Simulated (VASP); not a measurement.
# Electron bands of ZnSe, by element

Stilleite (ZnSe) (space group F4̄3m, No. 216); a = 5.668 Å. Computed with r²SCAN in VASP (6 × 6 × 6 k-points). The size of the dots shows how much of each state lies on each element, as shares of the weight projected on atoms.

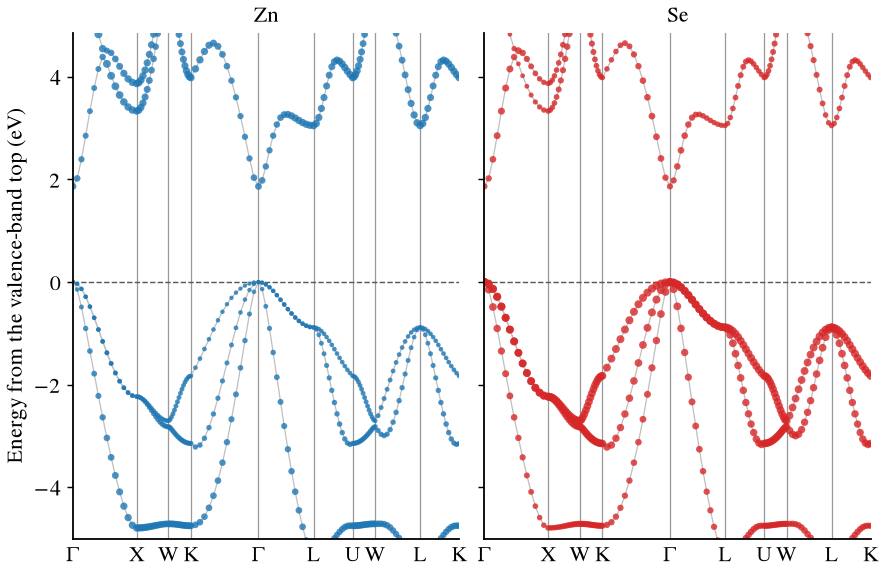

At the valence-band top, at Γ, 78 % of the weight lies on Se and 22 % on Zn. At the conduction-band bottom, at Γ, 55 % of the weight lies on Zn and 45 % on Se. Both band edges lie at Γ on this path. The smallest gap on the path, 1.86 eV, is a vertical one to within 0.01 eV. The run leaves out spin–orbit coupling, which splits some of these bands by up to a few tenths of an eV.

Cost of the run (VASP, SCF and bands, r2SCAN, ZnSe, 2 atoms, k-mesh 6×6×6, cutoff 400 eV): 62 s of wall time on 2 MPI ranks of Intel Xeon 6975P-C (Granite Rapids), shared host.
